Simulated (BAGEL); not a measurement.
# FCI/6-31G(d) (density fitting with qzvpp-jkfit, spherical functions) run of H2 (hydrogen)

What is the vertical electron affinity of H2 (hydrogen) at FCI/6-31G* (density fitting with qzvpp-jkfit, spherical functions)? 

The calculation is run with BAGEL 1.2.2.

3 further runs of the same task are left out: 2 that didn't finish, 1 set aside as unsound or not needed. Runs told in other sessions of the task aren't counted.

**Experimental background.**

H₂ is two protons held by a single σ bond made of one electron pair, and its light nuclei make zero-point motion and isotopic mass matter in almost every measured energy. Coulomb explosion imaging of a supersonic jet gives an equilibrium distance of 1.34 a.u., from a Morse fit to the measured potential [9]. This is unusually short against the accepted value of about 1.4 a.u. and is a poor test of a calculated bond length.

The strength of the bond has been measured very precisely in D₂. Laser spectroscopy of a supersonic beam gives an adiabatic ionization energy of 124745.39374 ± 0.00003 cm⁻¹ between rovibrational ground levels, and a thermochemical cycle then gives D₀ = 36748.36228 ± 0.00003 cm⁻¹ for the centroid of the N = 0 level [5]. The static well depth of D₂ is greater than D₀ by the zero-point energy, roughly 0.19 eV. The static adiabatic ionization energy lies above the measured one by roughly 0.09 eV, because the ion is more weakly bound and has less zero-point energy.

Rotation of H₂ appears in the Raman spectrum of para-enriched gas at about 3 bar and room temperature, with lines at 355 (J = 0→2), 586 (1→3), 812 (2→4) and 1032 cm⁻¹ (3→5) [6]. High in the ground-state well, the v = 11 levels of H₂ with J = 1, 3, 4 and 5 lie at 32937.7554 ± 0.0016, 33186.4791 ± 0.0016, 33380.1025 ± 0.0033 and 33615.5371 ± 0.0018 cm⁻¹ above v = 0, J = 0; they were extracted from two-photon EF–X transitions using known EF level energies [7]. They test the anharmonic part of the potential, not a harmonic frequency.

Electronic excitation weakens the bond. In VUV absorption of D₂, the B state has its v = 0 and v = 1 levels (J = 0) at 90633.47 and 91575.79 cm⁻¹ above the ground level, each ± 0.03 cm⁻¹ [4], a much smaller vibrational spacing than in the ground state. The C ¹Πᵤ⁻ level with v = 0, J = 1 lies at 99424.672 ± 0.006 cm⁻¹, an earlier laser value quoted in [4]. The Q(1) line of the D–X (0,0) band of D₂ is at 113162.66 ± 0.06 cm⁻¹ [8].

Electron energy loss shows broader envelopes. Fits averaged over beam energies of 14–25 keV put the main excitation peak at 12.67 ± 0.02 eV in H₂ and 12.80 ± 0.04 eV in D₂, for gas at about 30 K [2]. A fit with three excitation peaks at 18.6 keV, on gas with 96 % D₂, gives 11.793 ± 0.020, 12.730 ± 0.005 and 14.875 ± 0.011 eV [3]. The two D₂ values near 12.8 eV are not the same quantity: the first is the only excitation peak in its fit, the second is one of three.

The closed shell interacts only weakly with rare gases. At room temperature, the second virial coefficient of the deuteron shielding of dilute D₂, after subtraction of an estimated bulk susceptibility term, is −0.55 ± 0.20 in He, 0.27 ± 0.09 in Ne and −3.78 ± 0.62 ppm mL/mol in Ar [1]. The Ne value is a small difference of two large terms and is opposite in sign to the calculated −0.38 ppm mL/mol, so its sign is not secure.

Sources

[1] "Weak intermolecular interactions in gas-phase NMR" (2011, arXiv:1107.5261)
[2] "Electron scattering on hydrogen and deuterium molecules at 14-25 keV by the "Troitsk nu-mass" experiment" (2016, arXiv:1603.04243)
[3] "Precision measurement of the electron energy-loss function in tritium and deuterium gas for the KATRIN experiment" (2021, arXiv:2105.06930)
[4] "VUV Fourier-transform absorption study of the Lyman and Werner bands in D2" (2012, arXiv:1204.3024)
[5] "Improved Ionization and Dissociation Energies of the Deuterium Molecule" (2022, arXiv:2202.00532)
[6] "Reconversion of Parahydrogen Gas in Surfactant-Coated Glass NMR Tubes" (2023, doi:10.3390/molecules28052329)
[7] "Precision measurements and test of molecular theory in highly excited vibrational states of H2 (v = 11)" (2016, doi:10.1007/s00340-016-6570-1)
[8] "VUV Spectroscopic Study of the D^1\Pi State of Molecular Deuterium" (2013, arXiv:1301.0415)
[9] "Determination of the He-He, Ne-Ne, Ar-Ar, and H$_{2}$ interaction potential by wave function imaging" (2018, arXiv:1802.02787)

The runs below aren't set against these values.

## (1) The system as given

H2: 2 atoms, total charge 0, spin state singlet. As SMILES, `[H][H]`. The shape is that of a PBE0-D4/def2-TZVP optimisation.

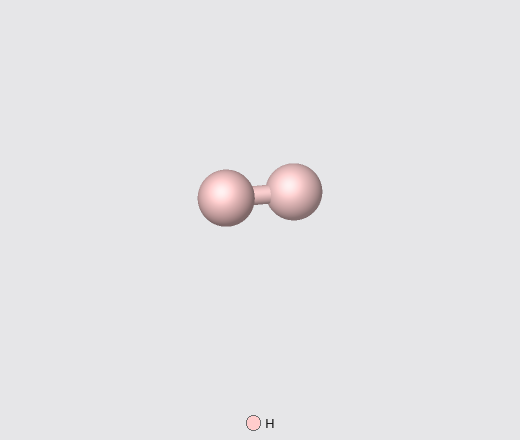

Viewed from a chosen angle; hydrogen pink.

## (2) A single-point energy at FCI/6-31G(d) (density fitting with qzvpp-jkfit, spherical functions)

input.json

```json
{ "bagel": [

{
  "title": "molecule",
  "basis": "6-31gs.json",
  "df_basis": "qzvpp-jkfit",
  "angstrom": true,
  "geometry": [
    { "atom": "H", "xyz": [       0.319300,      -0.099200,       0.165500 ] },
    { "atom": "H", "xyz": [      -0.319300,       0.099200,      -0.165500 ] }
  ]
},

{
  "title": "hf"
},

{
  "title": "fci",
  "nstate": 1
}

]}
```

The basis set 6-31G* is read from a file made from the Basis Set Exchange's data (not shown).

The run is started by

```bash
$ BAGEL_NUM_THREADS=1 BAGEL input.json > input.out
```

Log:

```text
* using 1 threads per process

  ===============================================================
  ===============================================================

  *** Geometry ***

  { "atom" : "H", "xyz" : [      0.603390,     -0.187461,      0.312750 ] },
  { "atom" : "H", "xyz" : [     -0.603390,      0.187461,     -0.312750 ] },

  Number of auxiliary basis functions:       36

  Since a DF basis is specified, we compute 2- and 3-index integrals:
    o Being stored without compression. Storage requirement is 0.000 GB

  Number of basis functions:        4
  Number of electrons      :        2

    * METHOD: MOLECULE                             0.01

  *** RHF ***

  === Nuclear Repulsion ===
     0.7092142410

      * DIIS with orbital gradients will be used.

  === RHF iteration (6-31gs.json) ===
      0         -1.12419330          0.03092155           0.00
      1         -1.12660144          0.00459896           0.00
      2         -1.12665609          0.00000781           0.00
      3         -1.12665609          0.00000028           0.00
      4         -1.12665608          0.00001690           0.00
      5         -1.12665609          0.00000405           0.00
      6         -1.12665609          0.00000000           0.00
    * SCF iteration converged.

    * Permanent dipole moment:
           (   -0.000000,     0.000000,    -0.000000) a.u.

    * METHOD: HF                                   0.01

  ---------------------------
        FCI calculation
  ---------------------------

  Performs exactly the same way as Knowles & Handy 1984 CPL

  o alpha-beta strings
      length:             8
  o size of the space
      determinant space:  16
      spin-adapted space: 10

  o single displacement lists (alpha)
      length:            16
  o single displacement lists (beta)
      length:            16
 Constructing space of all determinants that can formed by removing 1 electron from 1 alpha and 1 beta electrons.

 Space is made up of 4 determinants.
  o forming links

     guess   0:   closed 1...                 open ....

  === FCI iteration ===

      0  0        -1.12665609     5.56e-02      0.00
      1  0        -1.15140022     5.32e-03      0.00
      2  0        -1.15166325     4.74e-04      0.00
      3  0        -1.15166525     2.34e-05      0.00
      4  0        -1.15166525     3.27e-06      0.00
      5  0 *      -1.15166525     3.52e-16      0.00

     * ci vector, state   0, <S^2> = 0.0000
       2...    -0.9926581763
       .2..     0.0776992509
       ..2.     0.0500384241

    * METHOD: FCI                                  0.00

  ===============================================================
```

Wall time 0.16 s (1 thread of Arm Neoverse N1, shared host).

## (3) The doublet anion, same level

input.json

```json
{ "bagel" : [

{
  "title" : "molecule",
  "basis" : "6-31gs.json",
  "df_basis" : "qzvpp-jkfit",
  "angstrom" : true,
  "geometry" : [
    { "atom" : "H", "xyz" : [       0.319300,      -0.099200,       0.165500 ] },
    { "atom" : "H", "xyz" : [      -0.319300,       0.099200,      -0.165500 ] }
  ]
},

{ "title" : "hf" },

{ "title" : "fci", "nstate" : 1, "charge" : -1, "nspin" : 1 }

]}
```

The basis set 6-31G* is read from a file made from the Basis Set Exchange's data (not shown).

The run is started by

```bash
$ BAGEL_NUM_THREADS=1 BAGEL input.json > input.out
```

Log:

```text
* using 1 threads per process

  ===============================================================
  ===============================================================

  *** Geometry ***

  { "atom" : "H", "xyz" : [      0.603390,     -0.187461,      0.312750 ] },
  { "atom" : "H", "xyz" : [     -0.603390,      0.187461,     -0.312750 ] },

  Number of auxiliary basis functions:       36

  Since a DF basis is specified, we compute 2- and 3-index integrals:
    o Being stored without compression. Storage requirement is 0.000 GB

  Number of basis functions:        4
  Number of electrons      :        2

    * METHOD: MOLECULE                             0.01

  *** RHF ***

  === Nuclear Repulsion ===
     0.7092142410

      * DIIS with orbital gradients will be used.

  === RHF iteration (6-31gs.json) ===
      0         -1.12419330          0.03092155           0.00
      1         -1.12660144          0.00459896           0.00
      2         -1.12665609          0.00000781           0.00
      3         -1.12665609          0.00000028           0.00
      4         -1.12665608          0.00001690           0.00
      5         -1.12665609          0.00000405           0.00
      6         -1.12665609          0.00000000           0.00
    * SCF iteration converged.

    * Permanent dipole moment:
           (   -0.000000,     0.000000,    -0.000000) a.u.

    * METHOD: HF                                   0.02

  ---------------------------
        FCI calculation
  ---------------------------

  Performs exactly the same way as Knowles & Handy 1984 CPL

  o alpha-beta strings
      length:            10
  o size of the space
      determinant space:  24
      spin-adapted space: 20

  o single displacement lists (alpha)
      length:            36
  o single displacement lists (beta)
      length:            16
 Constructing space of all determinants that can formed by removing 1 electron from 2 alpha and 1 beta electrons.

 Space is made up of 4 determinants.
  o forming links

     guess   0:   closed 1...                 open .1..

  === FCI iteration ===

      0  0        -0.88982037     4.70e-02      0.00
      1  0        -0.91438414     5.06e-03      0.00
      2  0        -0.91472410     4.77e-04      0.00
      3  0        -0.91472785     7.99e-05      0.00
      4  0        -0.91472794     8.40e-06      0.00
      5  0        -0.91472794     7.29e-07      0.00
      6  0        -0.91472794     2.08e-08      0.00
      7  0        -0.91472794     1.19e-09      0.00
      8  0 *      -0.91472794     1.03e-11      0.00

     * ci vector, state   0, <S^2> = 0.7500
       2a..     0.9933448211
       baa.     0.0576868458
       .a2.     0.0533880687

    * METHOD: FCI                                  0.00

  ===============================================================
```

Run time: 0.16 s. Hardware: 1 thread of Arm Neoverse N1, shared host.

## (4) Summary of results

Level: FCI/6-31G* (density fitting with qzvpp-jkfit, spherical functions).

| quantity | value |
| --- | --- |
| singlet H2: total energy | -1.15167 Eh |
| doublet anion: total energy | -0.91473 Eh |
| vertical electron affinity (to the doublet anion) | -6.447 eV |

**Reading.** The anion lies 6.45 eV (149 kcal/mol) above the neutral: the electron isn't bound at this level, and such a value depends on the basis. Without diffuse functions anions come out too high.
